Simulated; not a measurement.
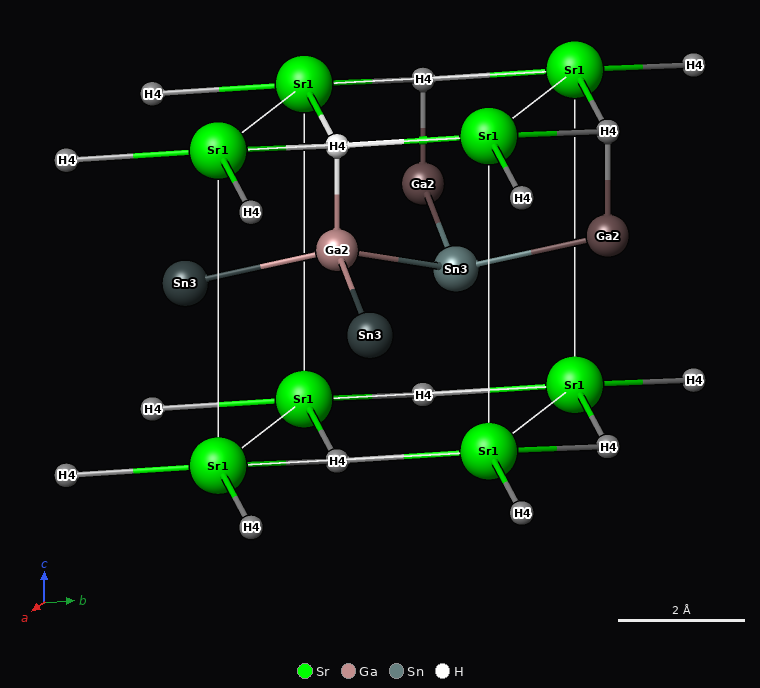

**Figure 1.** The structure (ball-and-stick view of the cell of the calculation, seen slightly off an axis; neighbours outside the cell are drawn fainter; atoms are numbered from 1 in the order of the input).

## Single-point calculation of SrGaSnH

SrGaSnH (P3m1, 4 atoms in the cell), computed with DFT, r2SCAN, PAW with the program's default frozen-core files, scalar-relativistic; levels at fixed fractional wave vectors of a strained or displaced cell, no spin polarisation.

The structure derives from an entry of the Crystallography Open Database. It belongs to a series of runs on one base structure; here: film at in-plane strain -0.01. Figures and captions count atoms from 1; the log counts them from 0 in places.

**The input**
```yaml
crystal:
  lattice:
    - [4.40346274416, 0.0, 0.0]
    - [-2.20173137208, 3.81351060106, 0.0]
    - [0.0, 0.0, 5.18515185016]
  atoms:
    - { symbol: Sr, position: [0.0, 0.0, 0.00203113784] }
    - { symbol: Ga, position: [0.666666666667, 0.333333333333, 0.60048082723] }
    - { symbol: Sn, position: [0.333333333333, 0.666666666667, 0.455419637079] }
    - { symbol: H, position: [0.666666666667, 0.333333333333, 0.931368397851] }
kpoints:
  mp_grid: { grid: [6, 6, 4] }
scf:
  occupations: { method: fixed }
  convergence: { dr2_threshold: 1.0e-10 }
hamiltonian:
  xc: r2scan
  pseudopotentials: { kind: paw }
output:
  forces: true
  stress: true
  eigenstates:
    kpoints:
      - [0.0, 0.0, 0.0]
      - [0.5, -0.5, 0.0]
      - [0.0, 0.5, 0.0]
      - [0.5, 0.0, 0.0]
      - [-0.666666667, 0.333333333, 0.0]
      - [0.0, 0.0, 0.5]
      - [-0.5, 0.0, -0.5]
      - [-0.5, 0.5, 0.5]
      - [0.0, -0.5, 0.5]
  eigenvalues: true
```

Run on 1 thread of Intel Xeon (Sapphire Rapids), 64 GiB of memory available, shared host.

Launch command:
```bash
dft run input.yaml --threads 1 --pin off --max-ram 3072MiB --backend cpu --events-out ev --progress --plain --runs-dir out
```

**The program's output**
```
Engine: dft, x86_64-unknown-linux-gnu
Pseudopotentials: kind: paw
Pseudopotential: Sr, paw, valence charge 10, recommended cutoff 500 eV (meta_gga), Sr.paw
Pseudopotential: Ga, paw, valence charge 13, recommended cutoff 500 eV (meta_gga), Ga.paw
Pseudopotential: Sn, paw, valence charge 14, recommended cutoff 500 eV (meta_gga), Sn.paw
Pseudopotential: H, paw, valence charge 1, recommended cutoff 500 eV (meta_gga), H.paw
Functional definition: r2SCAN
  parameter k0 = 0.174
  parameter k1 = 0.065
  parameter a1 = 4.9479
  exchange = r2scan_x(k0 = k0, k1 = k1, a1 = a1)
  correlation = r2scan_c
Crystal: 4 atoms, lattice volume = 87.072 Å³
Basis set: ecut = 500 eV, 2227 PW (Γ), exchange–correlation on 144×144×160 points (64 copies of the dense FFT grid, shifted against one another)
Bands: 23, of which v1, the nominal top of the filled ones, is band 19 counted from 1 (18 counted from 0)
Symmetry: 6 space group operations
Space group: P3m1 (ITA 156), of the structure as read, at distance tolerance 4.4e-5 Å
k-points: 24 of 144 (time reversal used)
Non-local potential: Sr, projectors of the file, l = 0: 3, l = 1: 2, l = 2: 2
Non-local potential: Ga, projectors of the file, l = 0: 2, l = 1: 2, l = 2: 3, l = 3: 1
Non-local potential: Sn, projectors of the file, l = 0: 2, l = 1: 2, l = 2: 2, l = 3: 2
Non-local potential: H, projectors of the file, l = 0: 2, l = 1: 1
PAW form: soft (Blöchl's): semilocal exchange-correlation on the pseudo side does not see the compensation charge
PAW frozen core: Sr, regenerated for the run's functional (the file was generated under x = pbe(κ = 0.804, μ = 0.2195149727645171), c = pbe(β = 0.06672455060314922))
PAW frozen core: Ga, regenerated for the run's functional (the file was generated under x = pbe(κ = 0.804, μ = 0.2195149727645171), c = pbe(β = 0.06672455060314922))
PAW frozen core: Sn, regenerated for the run's functional (the file was generated under x = pbe(κ = 0.804, μ = 0.2195149727645171), c = pbe(β = 0.06672455060314922))
PAW one-centre angular grid: Sr, 302 points (default); XC on 160 Gauss nodes
PAW one-centre angular grid: Ga, 590 points (default); XC on 160 Gauss nodes
PAW one-centre angular grid: Sn, 590 points (default); XC on 249 of its mesh's 2787 points in the sphere
PAW one-centre angular grid: H, 302 points (default); XC on 160 Gauss nodes
Initial density: superposition of atomic densities (neutral atoms: chi_scale 0, normalization atom), corrected by the library's trained network
Initial wavefunctions: pseudopotential atomic-orbital guess
Functional: x = r2scan, c = r2scan; τ floored in thin density (d = 2e-4 eV/Å³)
SCF iter   1: F=—  HF=-13402.133145 eV  |F-HF|=—  |Δ(HF+E_count)|=         —  Δρ=6.08e-3  dr2=3.42e-2  dr2_τ=1.16e-2  ethr=1.77e-3  ⟨swp⟩=5.7  Hψ=2474  notcnv=0  defer=29
preconditioner: auto → Resta (q_TF=auto, 2.376 Å⁻¹)  ε∞=2.8  [insulator: Δε(μ)=0.765 eV  Ē_g=17.626 eV  n_scr=20 (ndim 8)  ℏωp=23.9 eV  f_vac=0.000  ε∞_Penn≈2.8]
SCF iter   2: F=—  HF=-13402.183678 eV  |F-HF|=—  |Δ(HF+E_count)|=   5.05e-2  Δρ=2.48e-3  dr2=7.19e-3  dr2_τ=2.77e-4  ethr=9.01e-5  ⟨swp⟩=3.3  Hψ=1207  notcnv=0  defer=44
SCF iter   3: F=—  HF=-13402.183157 eV  |F-HF|=—  |Δ(HF+E_count)|=   5.21e-4  Δρ=1.60e-3  dr2=2.24e-3  dr2_τ=8.64e-5  ethr=1.89e-5  ⟨swp⟩=3.0  Hψ=891  notcnv=0  defer=45
SCF iter   4: F=—  HF=-13402.183303 eV  |F-HF|=—  |Δ(HF+E_count)|=   1.46e-4  Δρ=2.91e-4  dr2=5.81e-5  dr2_τ=2.77e-6  ethr=5.90e-6  ⟨swp⟩=3.3  Hψ=995  notcnv=0  defer=45
SCF iter   5: F=—  HF=-13402.183331 eV  |F-HF|=—  |Δ(HF+E_count)|=   2.82e-5  Δρ=8.59e-5  dr2=7.29e-6  dr2_τ=3.88e-7  ethr=1.53e-7  ⟨swp⟩=2.2  Hψ=1004  notcnv=0  defer=45
SCF iter   6: F=—  HF=-13402.183333 eV  |F-HF|=—  |Δ(HF+E_count)|=   1.83e-6  Δρ=1.92e-5  dr2=3.55e-7  dr2_τ=8.40e-9  ethr=1.92e-8  ⟨swp⟩=2.0  Hψ=984  notcnv=0  defer=37
SCF iter   7: F=—  HF=-13402.183337 eV  |F-HF|=—  |Δ(HF+E_count)|=   4.04e-6  Δρ=4.37e-6  dr2=1.90e-8  dr2_τ=7.45e-10  ethr=9.34e-10  ⟨swp⟩=2.0  Hψ=988  notcnv=0  defer=22
SCF iter   8: F=—  HF=-13402.183337 eV  |F-HF|=—  |Δ(HF+E_count)|=   1.48e-8  Δρ=1.04e-6  dr2=1.06e-9  dr2_τ=2.29e-11  ethr=5.01e-11  ⟨swp⟩=2.0  Hψ=948  notcnv=0  defer=22
SCF iter   9: F=-13402.183337 eV  HF=-13402.183337 eV  |F-HF|=1.46e-11  |Δ(HF+E_count)|=  7.35e-10  Δρ=2.25e-7  dr2=3.54e-11  dr2_τ=2.99e-12  ethr=1.00e-12  ⟨swp⟩=10.2  Hψ=3642  notcnv=0
SCF 1 converged in 9 iterations: F = -13402.183337 eV  dr2 = 3.54e-11
  greatest PAW one-centre occupation: 0.993 electrons in one spin orbital (limit 2), on the Ga atom at site 1 (counted from 0), in its partial waves of l = 2
```

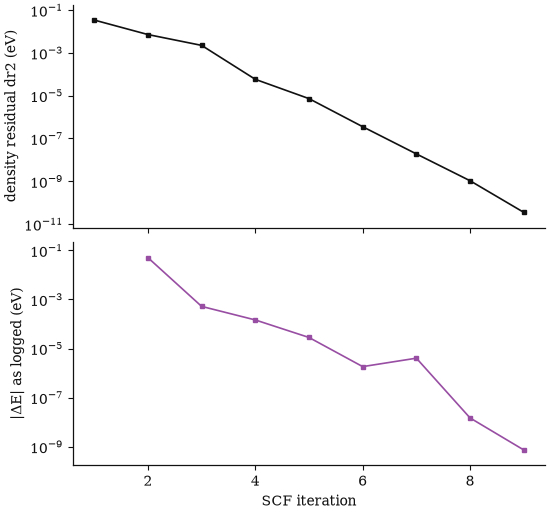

**Figure 2.** Convergence of the self-consistent field: density residual dr2 and size of the energy change against the SCF iteration. The residual falls at every step.

```
NSCF: frozen V_eff on 9 k-points
SCF converged after 9 iterations
Free energy (F): -13402.183337 eV
Harris-Foulkes:  -13402.183337 eV  (|F-HF|=1.46e-11)
Internal energy: -13402.183337 eV  (E = F + TS)
E sigma→0 (E₀):  -13402.183337 eV
Fermi energy:    8.785619 eV
--- Per-component energies (eV) ---
  E_band       = -268.626121
  E_kinetic    = 562.905191
  E_local      = -3892.678265  (includes V_loc(G=0)·N_el)
  E_nonlocal   = 594.995135
  E_hartree    = 1816.610315
  E_xc         = -610.358196
  E_vxc        = -355.474876  (∫ρ·V_xc dr)
  E_paw        = -8879.535089  (= ΣΔE_a)
  E_vpaw       = -831.431497  (= ΣTr[D̂ρ^β])
  E_aug_tail   = -0.000484  (compensation charges beyond the density's cutoff)
  E_vtau       = 19.837966  (kinetic-family band-sum trace: ∫τ·v_τ [+ j·A + Jᵃ·Aᵃ] dr)
  E_ewald      = -2994.058158
  E_core_change = -0.063787  (= ΣΔE_core)
  E_smearing   = -0.000000  (= −TS)
  E_closure    = -0.000000  (closes the sum)
  Σ components = -13402.183337   (vs F -13402.183337, Δ=0.00e0)
--- Forces (eV/Å), atoms counted from 1 ---
  atom   1  Sr    -0.00000000     0.00000000    -0.00002335
  atom   2  Ga     0.00000000     0.00000000    -0.00116959
  atom   3  Sn     0.00000000    -0.00000000     0.00041800
  atom   4  H      0.00000000    -0.00000000     0.00077380
  max |Σ_I F_I| component: 1.14e-6 eV/Å
--- Stress (GPa, compression-positive) ---
        1.445628       0.000000      -0.000000
        0.000000       1.445628       0.000000
       -0.000000       0.000000      -0.006320
  P = ⅓ Tr σ = 0.9616 GPa (9.616 kbar)
--- Band table (eV; the first three rows and the last of 24) ---
  k-point 0: bands = ["-28.4083", "-12.9129", "-12.9129", "-12.8242", "-12.8242", "-12.8128", "-9.8806", "-9.7402", "-9.7402", "-6.7978", "-6.7181", "-6.7181", "-6.6831", "-6.6831", "-1.6756", "3.5152", "6.7400", "8.2095", "8.2095", "9.8488", "12.0173", "12.0173", "12.6865"]
  k-point 1: bands = ["-28.4081", "-12.9127", "-12.9127", "-12.8249", "-12.8249", "-12.8120", "-9.8986", "-9.7389", "-9.7389", "-6.7957", "-6.7187", "-6.7187", "-6.6830", "-6.6830", "-1.4397", "2.7204", "7.5175", "8.4462", "8.4462", "10.0651", "11.0613", "11.0613", "12.2472"]
  k-point 2: bands = ["-28.4079", "-12.9125", "-12.9125", "-12.8255", "-12.8255", "-12.8112", "-9.9164", "-9.7376", "-9.7376", "-6.7936", "-6.7194", "-6.7194", "-6.6829", "-6.6829", "-1.1468", "2.0294", "8.3270", "8.7856", "8.7856", "9.8379", "10.4382", "10.4382", "11.7044"]
  k-point 23: bands = ["-28.3996", "-12.9090", "-12.9089", "-12.8300", "-12.8253", "-12.8019", "-9.8677", "-9.8531", "-9.8320", "-6.7700", "-6.7347", "-6.7093", "-6.6856", "-6.6743", "1.1456", "1.3124", "4.2871", "5.5373", "7.0880", "10.7788", "12.7906", "12.8855", "13.4383"]
```

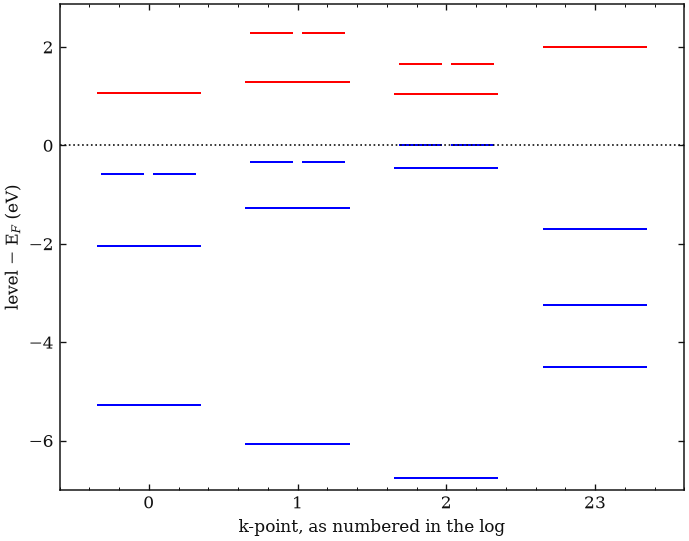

**Figure 3.** Kohn–Sham levels near the Fermi level (dotted) at the few k-points that the log prints; levels within 0.02 eV of each other stand side by side. Among these points the highest filled and lowest empty levels are 1.05 eV apart; the gap on the full mesh, 0.72 eV, has an edge at a point that isn't printed.

**Results in brief**

| quantity | value |
| --- | --- |
| outcome | converged |
| space group (tolerance 0.01 Å) | P3m1 (156) |
| electrons treated | 38 |
| free energy | −13402.1833 eV |
| Fermi energy | 8.786 eV |
| gap on the k-point mesh | 0.72 eV |
| pressure | 0.96 GPa |
| largest force (length of the vector) | 0.001 eV/Å |
| wall time | 12 s |
| peak memory | 0.61 GiB |
